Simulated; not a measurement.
Run report: Ta12H, single-point calculation (part 1 of 2)

- system: Ta12H (slab, 13 atoms in the cell)
- method: DFT PBE, scalar-relativistic, plane waves, PAW, spin-polarised

The structure derives from an entry of the Crystallography Open Database. Figures and captions count atoms from 1; the log counts them from 0 in places.

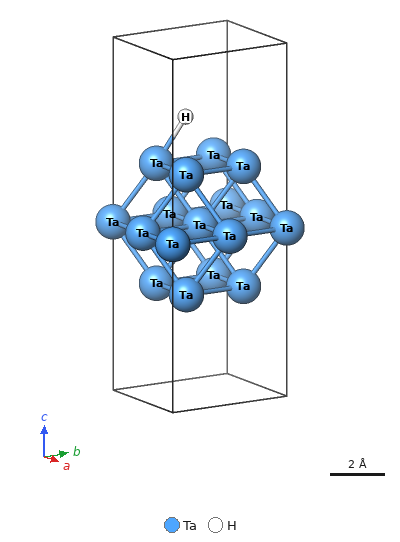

The input geometry (ball-and-stick view of the cell of the calculation, with the vacuum cut short, seen slightly off an axis).

**Results in brief**

```csv
quantity,value
outcome,converged
electrons treated,157
free energy,−119193.7251 eV
"work function, top face",4.80 eV
"work function, bottom face",4.79 eV
Fermi energy,3.021 eV
gap on the k-point mesh,none (metallic)
net moment of the cell,0.00 μB
integrated absolute moment,0.00 μB
work function (upper face),4.80 eV
largest force (length of the vector),1.403 eV/Å
hardware,"4 threads of Arm Neoverse V1, 24 GiB of memory available, shared host"
wall time,77 s (CPU time 5 min)
peak memory,1.9 GiB
```

**Remarks**

The program warns: some starting moments were not kept. Spin–orbit coupling is left out, which matters for Ta.

**The input**
```yaml
crystal:
  lattice:
    - [5.7483122763, 0.0, 0.0]
    - [-1.9161040921, 5.419560788, 0.0]
    - [0.0, 0.0, 21.5270921065]
  atoms:
    - { symbol: Ta, position: [0.25, 0.25, 0.1858123698] }
    - { symbol: Ta, position: [0.25, 0.75, 0.1858123698] }
    - { symbol: Ta, position: [0.75, 0.25, 0.1858123698] }
    - { symbol: Ta, position: [0.75, 0.75, 0.1858123698] }
    - { symbol: Ta, position: [0.0, 0.0, 0.2909752139] }
    - { symbol: Ta, position: [0.0, 0.5, 0.2909752139] }
    - { symbol: Ta, position: [0.5, 0.0, 0.2909752139] }
    - { symbol: Ta, position: [0.5, 0.5, 0.2909752139] }
    - { symbol: Ta, position: [0.25, 0.25, 0.396109798] }
    - { symbol: Ta, position: [0.25, 0.75, 0.396109798] }
    - { symbol: Ta, position: [0.75, 0.25, 0.396109798] }
    - { symbol: Ta, position: [0.75, 0.75, 0.396109798] }
    - { symbol: H, position: [0.4166666667, 0.4166666667, 0.4797253645], spin: 1.0 }
basis:
  ecutwfc: 420
kpoints:
  mp_grid: { grid: [5, 5, 1] }
hamiltonian:
  xc: pbe
scf:
  occupations: { method: gaussian, width: 0.1 }
output:
  forces: true
  eigenvalues: true
  populations: true
  write_density: true
  write_potential: true
  elf: true
  volumetric_format: npy
magnetization:
  spin_polarized: true
efield:
  axis: 3
  dipole_correction: true
  ramp_width: 0.04
```

Launch command:
```bash
dft run input.yaml --threads 4 --pin off --max-ram 12288MiB --backend cpu --events-out ev --progress --plain --runs-dir out
```

**Output**
```
Engine: dft, aarch64-unknown-linux-gnu
Pseudopotentials: kind: paw
Pseudopotential: Ta, paw, valence charge 13, recommended cutoff 420 eV (normal), Ta.paw
Pseudopotential: H, paw, valence charge 1, recommended cutoff 420 eV (normal), H.paw
Functional definition: PBE
  parameter kappa = 0.804
  parameter beta = 0.06672455060314922
  exchange = pbe_x(kappa = kappa, mu = beta*pi^2/3)
  correlation = pbe_c(beta = beta)
Crystal: 13 atoms, lattice volume = 670.641 Å³
Basis set: ecut = 420 eV, 13119 PW (Γ), exchange–correlation on 80×80×288 points (8 copies of the dense FFT grid, shifted against one another)
Bands: 95, of which v1, the nominal top of the filled ones, is band 79 counted from 1 (78 counted from 0)
Symmetry: 2 space group operations
k-points: 9 of 25 (time reversal used)
Non-local potential: Ta, projectors of the file, l = 0: 3, l = 1: 2, l = 2: 2, l = 3: 1
Non-local potential: H, projectors of the file, l = 0: 2, l = 1: 1
PAW form: soft (Blöchl's): semilocal exchange-correlation on the pseudo side does not see the compensation charge
PAW one-centre angular grid: Ta, 590 points (default); XC on 64 Gauss nodes
PAW one-centre angular grid: H, 110 points (default); XC on 64 Gauss nodes
Initial density: superposition of atomic densities (neutral atoms: chi_scale 0, normalization atom)
Starting moments: Σ|m| = 1 μB on 1 of 13 sites
Initial wavefunctions: pseudopotential atomic-orbital guess
Functional: x = pbe(κ = 0.804, μ = 0.2195149727645171), c = pbe(β = 0.06672455060314922)
SCF iter   1: F=—  HF=-119201.606561 eV  |F-HF|=—  |Δ(HF+E_count)|=         —  Δρ=1.96e-2 (↑1.96e-2 ↓1.93e-2)  dr2=8.11e1  dr2_m=1.26e-1  M=0.103 μB ∫|m|=0.607 μB  β_m=0.30  ethr=3.10e-3  p=-0.000 e·Å  D=-1.16e-6 V/Å  ΔV_dip=0.00 eV  dr2_dipole=1.08e-1  V_vac-E_F(+/−)=7.16/7.16 eV  ⟨swp⟩=10.7  Hψ=8948  notcnv=0
efield: sawtooth ramp at fractional position 0.8128 (placed from the atoms, in the widest stretch of the axis that holds none; the zero of the levels goes with the place), width 0.0400; the density the first Hamiltonian is built on has a dipole p = -0.000 e·Å; the dipole correction subtracts the counter field D = -1.16e-6 V/Å, which shifts the + side's vacuum level by +0.00 eV against the − side's; the planar-averaged density in the ramp window peaks in size at 3.9e-6 e/Å³
preconditioner: auto → LDOS  [metal: Δε(μ)=0.004 eV  Ē_g=4.193 eV  σ=0.100 eV  W_gap=0.02  n_scr=102 (ndim 8)  ℏωp=11.2 eV  f_vac=0.568  D(μ)=17.25/eV (n_scr^D=102)]
spin=Collinear: LDOS preconditioning applied to the charge; magnetization (m = ρ↑ − ρ↓) channel mixes plain (no charge-response kernel on spin).
SCF iter   2: F=—  HF=-119196.621358 eV  |F-HF|=—  |Δ(HF+E_count)|=    4.99e0  Δρ=1.40e-2 (↑1.35e-2 ↓1.40e-2)  dr2=3.67e1  dr2_m=1.09e-1  M=0.063 μB ∫|m|=0.459 μB  β_m=0.30  ethr=3.10e-3  p=0.016 e·Å  D=4.25e-3 V/Å  ΔV_dip=-0.09 eV  dr2_dipole=8.63e-2  V_vac-E_F(+/−)=6.39/6.48 eV  ⟨swp⟩=3.2  Hψ=2806  notcnv=0  defer=135  κ⁻¹=1.0e0(r=1)
SCF iter   3: F=—  HF=-119193.425318 eV  |F-HF|=—  |Δ(HF+E_count)|=    3.20e0  Δρ=7.50e-3 (↑6.71e-3 ↓7.50e-3)  dr2=1.90e0  dr2_m=8.80e-2  M=0.054 μB ∫|m|=0.340 μB  β_m=0.30  ethr=3.10e-3  p=0.017 e·Å  D=4.72e-3 V/Å  ΔV_dip=-0.10 eV  dr2_dipole=1.73e-2  V_vac-E_F(+/−)=4.76/4.86 eV  ⟨swp⟩=5.3  Hψ=4129  notcnv=0  defer=137  κ⁻¹=2.9e-3(r=2)
SCF iter   4: F=—  HF=-119193.538890 eV  |F-HF|=—  |Δ(HF+E_count)|=   1.14e-1  Δρ=5.11e-3 (↑4.18e-3 ↓5.11e-3)  dr2=6.42e-1  dr2_m=5.82e-2  M=0.031 μB ∫|m|=0.280 μB  β_m=0.30  ethr=1.21e-3  p=0.012 e·Å  D=3.24e-3 V/Å  ΔV_dip=-0.07 eV  dr2_dipole=5.54e-3  V_vac-E_F(+/−)=5.09/5.16 eV  ⟨swp⟩=3.9  Hψ=2690  notcnv=0  defer=126  κ⁻¹=1.9e-3(r=3)
SCF iter   5: F=—  HF=-119193.617924 eV  |F-HF|=—  |Δ(HF+E_count)|=   7.90e-2  Δρ=2.91e-3 (↑2.74e-3 ↓2.91e-3)  dr2=2.81e-2  dr2_m=3.99e-2  M=0.011 μB ∫|m|=0.234 μB  β_m=0.30  ethr=4.09e-4  p=0.004 e·Å  D=1.08e-3 V/Å  ΔV_dip=-0.02 eV  dr2_dipole=7.85e-4  V_vac-E_F(+/−)=4.87/4.89 eV  ⟨swp⟩=2.4  Hψ=2389  notcnv=0  defer=123  κ⁻¹=2.4e-4(r=4)
SCF iter   6: F=—  HF=-119193.661679 eV  |F-HF|=—  |Δ(HF+E_count)|=   4.38e-2  Δρ=2.24e-3 (↑2.14e-3 ↓2.24e-3)  dr2=1.41e-2  dr2_m=2.61e-2  M=-0.003 μB ∫|m|=0.201 μB  β_m=0.30  ethr=1.79e-5  p=0.001 e·Å  D=3.05e-4 V/Å  ΔV_dip=-0.01 eV  dr2_dipole=2.88e-4  V_vac-E_F(+/−)=4.83/4.83 eV  ⟨swp⟩=3.0  Hψ=2329  notcnv=0  defer=123  κ⁻¹=4.5e-5(r=5)
SCF iter   7: F=—  HF=-119193.687540 eV  |F-HF|=—  |Δ(HF+E_count)|=   2.59e-2  Δρ=1.70e-3 (↑1.70e-3 ↓1.66e-3)  dr2=1.55e-3  dr2_m=1.70e-2  M=-0.013 μB ∫|m|=0.173 μB  β_m=0.30  ethr=8.96e-6  p=-0.003 e·Å  D=-6.88e-4 V/Å  ΔV_dip=0.01 eV  dr2_dipole=2.53e-6  V_vac-E_F(+/−)=4.81/4.79 eV  ⟨swp⟩=2.5  Hψ=2161  notcnv=0  defer=123  κ⁻¹=4.6e-6(r=6)
SCF iter   8: F=—  HF=-119193.700983 eV  |F-HF|=—  |Δ(HF+E_count)|=   1.34e-2  Δρ=1.36e-3 (↑1.32e-3 ↓1.36e-3)  dr2=4.52e-4  dr2_m=1.10e-2  M=-0.019 μB ∫|m|=0.151 μB  β_m=0.30  ethr=9.84e-7  p=-0.002 e·Å  D=-5.94e-4 V/Å  ΔV_dip=0.01 eV  dr2_dipole=6.72e-8  V_vac-E_F(+/−)=4.81/4.80 eV  ⟨swp⟩=3.2  Hψ=2744  notcnv=0  defer=123
Mixer restart at iter 8: flushing history
spin-set hold released at iteration 8 (site moments contracting): the magnetisation degrees of freedom join the quasi-Newton model from the next iteration; the mixer history was flushed
SCF iter   9: F=—  HF=-119193.709363 eV  |F-HF|=—  |Δ(HF+E_count)|=   8.38e-3  Δρ=1.11e-3 (↑1.05e-3 ↓1.11e-3)  dr2=2.76e-4  dr2_m=7.14e-3  M=-0.023 μB ∫|m|=0.131 μB  β_m=0.53  ethr=2.88e-7  p=-0.002 e·Å  D=-5.80e-4 V/Å  ΔV_dip=0.01 eV  dr2_dipole=1.81e-8  V_vac-E_F(+/−)=4.81/4.80 eV  ⟨swp⟩=3.4  Hψ=2742  notcnv=0  defer=123
density mixer auto → msr1: a metal under ldos (density of states about μ 2.16 of a free-electron gas's, 102 screened modes)
SCF iter  10: F=—  HF=-119193.724282 eV  |F-HF|=—  |Δ(HF+E_count)|=   1.49e-2  Δρ=2.43e-4 (↑2.43e-4 ↓2.27e-4)  dr2=2.51e-5  dr2_m=3.38e-4  M=-0.029 μB ∫|m|=0.058 μB  β_m=0.73  ethr=1.76e-7  p=-0.002 e·Å  D=-6.31e-4 V/Å  ΔV_dip=0.01 eV  dr2_dipole=3.91e-6  V_vac-E_F(+/−)=4.80/4.79 eV  ⟨swp⟩=5.7  Hψ=4301  notcnv=0  defer=123
SCF iter  11: F=—  HF=-119193.725067 eV  |F-HF|=—  |Δ(HF+E_count)|=   7.85e-4  Δρ=5.33e-5 (↑5.33e-5 ↓4.84e-5)  dr2=7.13e-6  dr2_m=1.53e-5  M=-0.022 μB ∫|m|=0.030 μB  β_m=0.87  ethr=1.60e-8  p=-0.002 e·Å  D=-5.38e-4 V/Å  ΔV_dip=0.01 eV  dr2_dipole=1.94e-6  V_vac-E_F(+/−)=4.80/4.79 eV  ⟨swp⟩=4.9  Hψ=4448  notcnv=0  defer=123
SCF iter  12: F=—  HF=-119193.725139 eV  |F-HF|=—  |Δ(HF+E_count)|=   7.15e-5  Δρ=1.94e-5 (↑1.94e-5 ↓1.78e-5)  dr2=3.48e-6  dr2_m=1.80e-6  M=-0.011 μB ∫|m|=0.013 μB  β_m=0.90  ethr=4.54e-9  p=-0.002 e·Å  D=-4.05e-4 V/Å  ΔV_dip=0.01 eV  dr2_dipole=4.86e-7  V_vac-E_F(+/−)=4.80/4.79 eV  ⟨swp⟩=3.8  Hψ=3757  notcnv=0  defer=123
SCF iter  13: F=—  HF=-119193.725145 eV  |F-HF|=—  |Δ(HF+E_count)|=   5.67e-6  Δρ=1.16e-5 (↑1.13e-5 ↓1.16e-5)  dr2=6.13e-7  dr2_m=7.70e-7  M=-0.007 μB ∫|m|=0.009 μB  β_m=0.95  ethr=2.22e-9  p=-0.002 e·Å  D=-4.16e-4 V/Å  ΔV_dip=0.01 eV  dr2_dipole=2.64e-8  V_vac-E_F(+/−)=4.80/4.79 eV  ⟨swp⟩=2.6  Hψ=2884  notcnv=0  defer=123
SCF iter  14: F=—  HF=-119193.725148 eV  |F-HF|=—  |Δ(HF+E_count)|=   3.38e-6  Δρ=4.56e-6 (↑4.41e-6 ↓4.56e-6)  dr2=1.58e-7  dr2_m=1.10e-7  M=-0.003 μB ∫|m|=0.004 μB  β_m=0.98  ethr=3.91e-10  p=-0.002 e·Å  D=-4.20e-4 V/Å  ΔV_dip=0.01 eV  dr2_dipole=1.77e-10  V_vac-E_F(+/−)=4.80/4.79 eV  ⟨swp⟩=3.3  Hψ=3666  notcnv=0  defer=123
SCF iter  15: F=—  HF=-119193.725148 eV  |F-HF|=—  |Δ(HF+E_count)|=   5.69e-7  Δρ=1.60e-6 (↑1.33e-6 ↓1.60e-6)  dr2=5.47e-8  dr2_m=8.99e-9  M=-0.001 μB ∫|m|=0.001 μB  β_m=0.99  ethr=6.37e-11  p=-0.002 e·Å  D=-4.22e-4 V/Å  ΔV_dip=0.01 eV  dr2_dipole=6.82e-9  V_vac-E_F(+/−)=4.80/4.79 eV  ⟨swp⟩=27.9  Hψ=17427  notcnv=0
SCF iter  16: F=—  HF=-119193.725148 eV  |F-HF|=—  |Δ(HF+E_count)|=   3.51e-8  Δρ=8.31e-7 (↑7.93e-7 ↓8.31e-7)  dr2=1.16e-8  dr2_m=2.98e-9  M=-0.000 μB ∫|m|=0.001 μB  β_m=0.99  ethr=3.49e-11  p=-0.002 e·Å  D=-4.21e-4 V/Å  ΔV_dip=0.01 eV  dr2_dipole=1.82e-10  V_vac-E_F(+/−)=4.80/4.79 eV  ⟨swp⟩=10.4  Hψ=11671  notcnv=0
SCF iter  17: F=—  HF=-119193.725149 eV  |F-HF|=—  |Δ(HF+E_count)|=   2.02e-8  Δρ=2.87e-7 (↑2.87e-7 ↓2.52e-7)  dr2=8.93e-10  dr2_m=3.18e-10  M=-0.000 μB ∫|m|=0.000 μB  β_m=0.98  ethr=7.36e-12  p=-0.002 e·Å  D=-4.21e-4 V/Å  ΔV_dip=0.01 eV  dr2_dipole=6.59e-11  V_vac-E_F(+/−)=4.80/4.79 eV  ⟨swp⟩=10.0  Hψ=11029  notcnv=0
SCF iter  18: F=-119193.725149 eV  HF=-119193.725149 eV  |F-HF|=3.20e-10  |Δ(HF+E_count)|=   2.05e-9  Δρ=1.48e-7 (↑1.36e-7 ↓1.48e-7)  dr2=1.20e-10  dr2_m=1.11e-10  M=-0.000 μB ∫|m|=0.000 μB  ethr=1.00e-12  p=-0.002 e·Å  D=-4.21e-4 V/Å  ΔV_dip=0.01 eV  dr2_dipole=1.13e-13  V_vac-E_F(+/−)=4.80/4.79 eV  ⟨swp⟩=8.8  Hψ=9494  notcnv=0
SCF 1 converged in 18 iterations: F = -119193.725149 eV  dr2 = 1.20e-10
  greatest PAW one-centre occupation: 0.999 electrons in one spin orbital (limit 2), on the Ta atom at site 7 (counted from 0), in its partial waves of l = 0
```

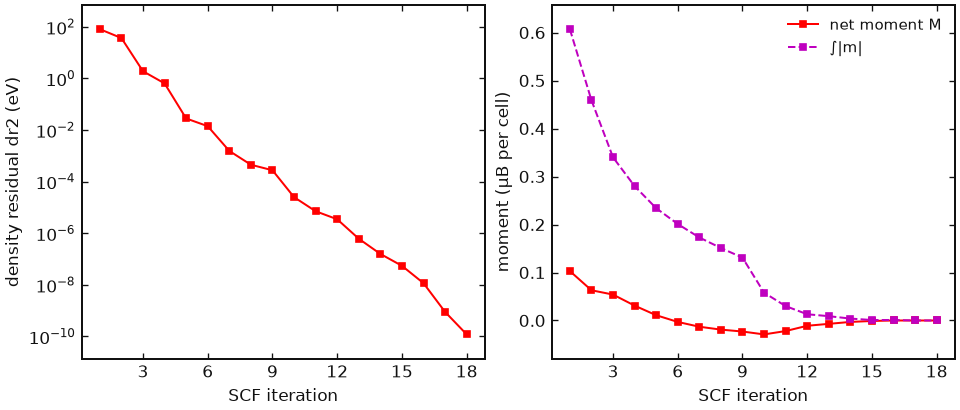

Convergence of the self-consistent field: density residual dr2 and magnetic moment against the SCF iteration. The residual falls at every step. The net moment goes from 0.1 to 0.0 μB per cell, and ∫|m| falls to zero.

```
WARN: the starting moments were not kept: the SCF closed with an absolute magnetisation of 1.1e-4 μB, where they sum to 1 μB in size (1 site). That is at most 0.1 of that sum. Measured as dr2_m measures the in/out step, that magnetisation stands 2.6e-10 eV from none, at or under the dr2_threshold of 1.0e-7 eV: it is no larger than a step whose dr2_m would equal this threshold. The system may hold no moment; this SCF shows only that its start led to no more than that. To try another start: raise the starting moments (crystal.atoms[].spin, magnetization.per_species, magnetization.initial_magnetization, or on a non-collinear deck that types none of these the spinor_matrix: blocks that start its atoms; where the total moment is fixed, keep their sum and leave initial_magnetization as it is; typed ones take the place of any that the run laid by itself, positive ones on a crystal's lanthanoids without a Hubbard term where scf.initial_density.shell_occupations: [] is typed) or, if the notice of its spin-set hold's release reads "site moments contracting" or "site moments show no strong build", lengthen the hold (scf.mixing.spin_hold: { on: { confirm: 4 } }). Each may lead to a state that holds a moment. A second SCF, from the converged charge density, with the starting moments and any scf.initial_density.shell_occupations laid on it anew, would have followed, and was not run: the deck does not ask for one (magnetization.retry_lost_moments is false, the default). To let it run, set magnetization.retry_lost_moments: true and run the deck again, where that key's refused combinations let it; where memory then withholds it, that run's warning says so.
SCF converged after 18 iterations
Magnetization: -0.0001 μB (78.5000 up, 78.5000 down)
Absolute magnetization: 0.0001 μB (∫|ρ↑−ρ↓|, with the PAW one-centre terms)
Spin contamination: 0.0000 ħ² per cell (⟨S²⟩ above its minimum at these occupations)
Per-site moments (μB) at R_I (Å): [(2.0381662293001927e-6, 1.1578404765300985), (-8.289057306159719e-6, 1.1578404765300985), (-8.289057306156417e-6, 1.1578404765300985), (-7.131103788351184e-7, 1.1578404765300985), (-1.1924723094032189e-6, 1.1576380888846838), (2.1045555474903805e-7, 1.1576380888846838), (2.104555546960322e-7, 1.1576380888846836), (-4.899599965571622e-7, 1.1576380888846836), (1.5039889230857507e-6, 0.8715196975389443), (-9.252868182016437e-6, 1.1576380888846838), (-9.2528681819908e-6, 1.1576380888846836), (-8.345104159095813e-6, 1.1576380888846836), (4.672796730499114e-7, 0.8715196975389443)]
Free energy (F): -119193.725149 eV
Harris-Foulkes:  -119193.725149 eV  (|F-HF|=3.20e-10)
Internal energy: -119193.647736 eV  (E = F + TS)
E sigma→0 (E₀):  -119193.686442 eV
Entropy (-TS):   -0.077412 eV (-5.955 meV/atom)
Fermi energy:    3.020545 eV
Dipole field:    D = -0.000421 V/Å  (p = -0.001562 e·Å, saw-weighted, corrected)
Work function:   Φ+ = 4.7992 eV   Φ− = 4.7901 eV
Levels:          The Fermi level and band energies are counted from a zero that moves with the ramp; work functions are not
```
